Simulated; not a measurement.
# AlPt$_{3}$: single-point calculation

- system: AlPt$_{3}$ (Pm-3m, 4 atoms in the cell)
- method: DFT, PBE, plane waves, PAW, no spin polarisation

The structure derives from a Materials Project entry.

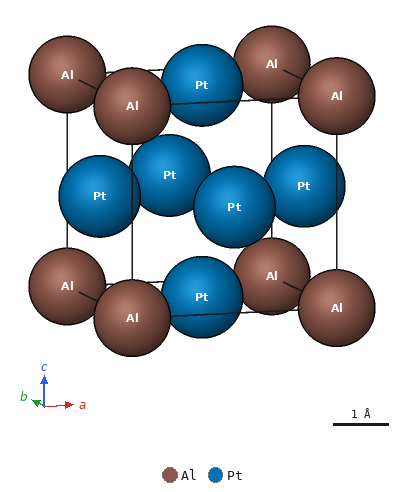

Figure 1. The structure as given in the input (spheres-only view of the cell of the calculation, seen slightly off an axis).

### The input
```yaml
crystal:
  lattice:
    - [3.9205912489, 0.0, 0.0]
    - [0.0, 3.9205912489, 0.0]
    - [0.0, 0.0, 3.9205912489]
  atoms:
    - { symbol: Al, position: [0.0, 0.0, 0.0] }
    - { symbol: Pt, position: [0.0, 0.5, 0.5] }
    - { symbol: Pt, position: [0.5, 0.5, 0.0] }
    - { symbol: Pt, position: [0.5, 0.0, 0.5] }
basis:
  ecutwfc: 420
kpoints:
  mp_grid: { grid: [4, 4, 4] }
  band_path:
    path:
      - [[0.0, 0.0, 0.0], [0.0, 0.5, 0.0], [0.5, 0.5, 0.0], [0.0, 0.0, 0.0], [0.5, 0.5, 0.5], [0.0, 0.5, 0.0]]
      - [[0.5, 0.5, 0.5], [0.5, 0.5, 0.0]]
    npoints: 14
hamiltonian:
  xc: pbe
scf:
  occupations: { method: fermi_dirac, width: 0.15 }
  n_extra_bands: 10
output:
  forces: true
  stress: true
  eigenvalues: true
  populations: true
  dos: { projected: true, de: 0.02, nscf_kmesh: { grid: [6, 6, 6] } }
  bader: true
  write_density: true
  write_potential: true
  elf: true
  volumetric_format: npy
```

Run on 1 thread of Arm Neoverse V1, 24 GiB of memory available, shared host.

Command:
```bash
dft run input.yaml --threads 1 --pin off --max-ram 2560MiB --backend cpu --events-out ev --progress --plain --runs-dir out
```

### Log
```
scf.n_extra_bands = 10 over 29 filled bands (N_el = 57.0): the run solves 39 bands
Engine: dft, aarch64-unknown-linux-gnu
Pseudopotentials: kind: paw
Pseudopotential: Al, paw, valence charge 3, recommended cutoff 420 eV (normal), Al.paw
Pseudopotential: Pt, paw, valence charge 18, recommended cutoff 420 eV (normal), Pt.paw
Functional definition: PBE
  parameter kappa = 0.804
  parameter beta = 0.06672455060314922
  exchange = pbe_x(kappa = kappa, mu = beta*pi^2/3)
  correlation = pbe_c(beta = beta)
Crystal: 4 atoms, lattice volume = 60.264 Å³
Basis set: ecut = 420 eV, 1189 PW (Γ), exchange–correlation on 54×54×54 points (8 copies of the dense FFT grid, shifted against one another)
Bands: 39, of which v1, the nominal top of the filled ones, is band 29 counted from 1 (28 counted from 0)
Symmetry: 48 space group operations
Space group: Pm-3m (ITA 221), of the structure as read, at distance tolerance 3.9e-5 Å
k-points: 10 of 64
Non-local potential: Al, projectors of the file, l = 0: 2, l = 1: 2, l = 2: 1
Non-local potential: Pt, projectors of the file, l = 0: 3, l = 1: 2, l = 2: 2, l = 3: 1
PAW form: soft (Blöchl's): semilocal exchange-correlation on the pseudo side does not see the compensation charge
PAW one-centre angular grid: Al, 110 points (default); XC on 64 Gauss nodes
PAW one-centre angular grid: Pt, 590 points (default); XC on 64 Gauss nodes
Initial density: superposition of atomic densities (neutral atoms: chi_scale 0, normalization atom), corrected by the library's trained network
Initial wavefunctions: pseudopotential atomic-orbital guess
Functional: x = pbe(κ = 0.804, μ = 0.2195149727645171), c = pbe(β = 0.06672455060314922)
SCF iter   1: F=—  HF=-38109.439959 eV  |F-HF|=—  |Δ(HF+E_count)|=         —  Δρ=3.75e-3  dr2=6.17e-3  ethr=1.77e-3  ⟨swp⟩=6.2  Hψ=1597  notcnv=0  defer=2
preconditioner: auto → Kerker (q_TF=auto, 2.703 Å⁻¹)  [metal: Δε(μ)=0.212 eV  Ē_g=10.904 eV  σ=0.150 eV  W_gap=0.34  n_scr=18 (ndim 8)  ℏωp=27.5 eV  f_vac=0.000  D(μ)=2.10/eV (n_scr^D=18)]
SCF iter   2: F=—  HF=-38109.441161 eV  |F-HF|=—  |Δ(HF+E_count)|=   1.20e-3  Δρ=2.10e-3  dr2=2.29e-3  ethr=1.08e-5  ⟨swp⟩=1.7  Hψ=520  notcnv=0  defer=2
SCF iter   3: F=—  HF=-38109.441261 eV  |F-HF|=—  |Δ(HF+E_count)|=   1.00e-4  Δρ=3.28e-4  dr2=7.42e-5  ethr=4.02e-6  ⟨swp⟩=2.6  Hψ=532  notcnv=0  defer=2
SCF iter   4: F=—  HF=-38109.441344 eV  |F-HF|=—  |Δ(HF+E_count)|=   8.32e-5  Δρ=8.92e-5  dr2=9.50e-6  ethr=1.30e-7  ⟨swp⟩=2.6  Hψ=578  notcnv=0  defer=2
SCF iter   5: F=—  HF=-38109.441342 eV  |F-HF|=—  |Δ(HF+E_count)|=   2.46e-6  Δρ=2.59e-5  dr2=2.90e-7  ethr=1.67e-8  ⟨swp⟩=2.0  Hψ=441  notcnv=0  defer=2
SCF iter   6: F=-38109.441342 eV  HF=-38109.441342 eV  |F-HF|=4.05e-9  |Δ(HF+E_count)|=   4.61e-9  Δρ=5.11e-6  dr2=1.52e-8  ethr=1.75e-10  ⟨swp⟩=11.5  Hψ=2423  notcnv=0
SCF 1 converged in 6 iterations: F = -38109.441342 eV  dr2 = 1.52e-8
  greatest PAW one-centre occupation: 1.000 electrons in one spin orbital (limit 2), on the Pt atom at site 3 (counted from 0), in its partial waves of l = 0
NSCF: frozen V_eff on 86 k-points
NSCF: frozen V_eff on 20 k-points
SCF converged after 6 iterations
Free energy (F): -38109.441342 eV
Harris-Foulkes:  -38109.441342 eV  (|F-HF|=4.05e-9)
Internal energy: -38109.287719 eV  (E = F + TS)
E sigma→0 (E₀):  -38109.364530 eV
Entropy (-TS):   -0.153623 eV (-38.406 meV/atom)
Fermi energy:    19.652748 eV
--- Per-component energies (eV) ---
  E_band       = -539.628166
  E_kinetic    = 1939.205711
  E_local      = -5646.397836  (includes V_loc(G=0)·N_el)
  E_nonlocal   = 606.548473
  E_hartree    = 2185.308074
  E_xc         = -827.599631
  E_vxc        = -940.917191  (∫ρ·V_xc dr)
  E_paw        = -28828.710521  (= ΣΔE_a)
  E_vpaw       = -868.678407  (= ΣTr[D̂ρ^β])
  E_aug_tail   = 0.000603  (compensation charges beyond the density's cutoff)
  E_ewald      = -7537.642592
  E_smearing   = -0.153623  (= −TS)
  E_closure    = -0.000000  (closes the sum)
  Σ components = -38109.441342   (vs F -38109.441342, Δ=0.00e0)
--- Forces (eV/Å), atoms counted from 1 ---
  atom   1  Al     0.00000000     0.00000000     0.00000000
  atom   2  Pt     0.00000000     0.00000000    -0.00000000
  atom   3  Pt     0.00000000     0.00000000    -0.00000000
  atom   4  Pt     0.00000000    -0.00000000    -0.00000000
  max |Σ_I F_I| component: 7.60e-29 eV/Å
--- Stress (GPa, compression-positive) ---
       -0.000033      -0.000000       0.000000
       -0.000000      -0.000033       0.000000
        0.000000       0.000000      -0.000033
  P = ⅓ Tr σ = -0.0000 GPa (-0.000 kbar)
--- Band table (eV; the first three rows and the last of 10) ---
  k-point 0: bands = ["-78.7484", "-78.7149", "-78.7149", "-33.1312", "-33.1312", "-33.1312", "-32.9269", "-32.9269", "-32.9269", "-32.8115", "-32.8115", "-32.8115", "9.1394", "12.5299", "13.8567", "13.8567", "13.8750", "13.8750", "13.8750", "17.2217", "17.2217", "17.2217", "18.7282", "18.7282", "19.7288", "19.8280", "19.8280", "19.8280", "20.2368", "20.2368", "20.2368", "25.4784", "26.6415", "26.6415", "28.5476", "28.5476", "28.5476", "31.4901", "31.4901"]
  k-point 1: bands = ["-78.7441", "-78.7192", "-78.7149", "-33.1062", "-33.1062", "-33.0867", "-32.9350", "-32.9350", "-32.9285", "-32.8607", "-32.8290", "-32.8290", "9.8898", "12.9613", "13.6424", "14.0822", "14.2244", "14.2244", "14.5067", "16.6851", "16.6851", "16.8814", "17.5949", "18.3017", "18.3971", "18.3971", "18.6816", "19.0902", "20.2385", "22.2499", "22.2499", "24.4301", "26.6595", "28.1559", "28.1559", "28.2373", "28.8966", "30.5645", "31.4429"]
  k-point 2: bands = ["-78.7372", "-78.7261", "-78.7149", "-33.0734", "-33.0734", "-32.9788", "-32.9735", "-32.9511", "-32.9511", "-32.9302", "-32.8464", "-32.8464", "11.7876", "11.8403", "13.8797", "14.3470", "14.7724", "14.7724", "15.5789", "16.1258", "16.1258", "16.4880", "16.5486", "17.1915", "17.5266", "17.5266", "17.7361", "18.8879", "20.2403", "23.4834", "25.1603", "25.1603", "25.2821", "25.2821", "27.0118", "27.1606", "29.4821", "32.8218", "33.5629"]
  k-point 9: bands = ["-78.7260", "-78.7260", "-78.7260", "-33.2419", "-33.0897", "-33.0897", "-33.0897", "-32.8358", "-32.8358", "-32.8163", "-32.8163", "-32.8163", "11.8426", "13.1791", "13.1791", "13.1791", "15.8472", "15.8472", "15.8472", "17.1507", "17.1507", "17.1507", "17.5413", "17.5413", "17.5413", "17.8718", "17.8718", "19.3012", "19.7735", "19.7735", "19.7735", "23.0639", "23.9767", "23.9767", "23.9767", "33.9030", "33.9030", "33.9030", "34.3423"]
--- Löwdin populations: 4 sites ---
  site symbol       q [e]
     0     Al      3.2899
     1     Pt     17.7478
     2     Pt     17.7478
     3     Pt     17.7478
  spilling = 0.008186 (of n_electrons = 57.000000)
--- Bader charges: 4 sites ---
  site symbol  charge [e]  shift [e]
     0     Al      2.0297     0.0021
     1     Pt     -0.6766     0.0007
     2     Pt     -0.6766     0.0007
     3     Pt     -0.6766     0.0007
  estimated error of the sums over rays = 5.0e-4 e
```

### File bader_charges.tsv
```
# site	symbol	x_ang	y_ang	z_ang	partial_charge_e	electrons	volume_ang3	relative_density_drop	shared_charge_e	partial_wave_shift_e
# quadrature_error_electrons = 5.0e-4
0	Al	0.0000	0.0000	0.0000	2.02967	10.97033	5.76	-	2.02967	0.00214
1	Pt	0.0000	1.9603	1.9603	-0.67656	78.67656	18.17	-	-0.67656	0.00071
2	Pt	1.9603	1.9603	0.0000	-0.67656	78.67656	18.17	-	-0.67656	0.00071
3	Pt	1.9603	0.0000	1.9603	-0.67656	78.67656	18.17	-	-0.67656	0.00071
```

### Key numbers

```csv
quantity,value
outcome,converged
space group (tolerance 0.01 Å),Pm-3m (221)
electrons treated,57
free energy,−38109.4413 eV
Fermi energy,19.653 eV
gap on the k-point mesh,none (metallic)
pressure,0.00 GPa
largest force (length of the vector),under 0.001 eV/Å
wall time,18 s
peak memory,0.34 GiB
```

These settings are looser than, or depart from, a standard set-up, so the numbers are not reference values for this system. Results for this metal are sensitive to the k-point mesh. Spin–orbit coupling is left out, which matters for Pt.
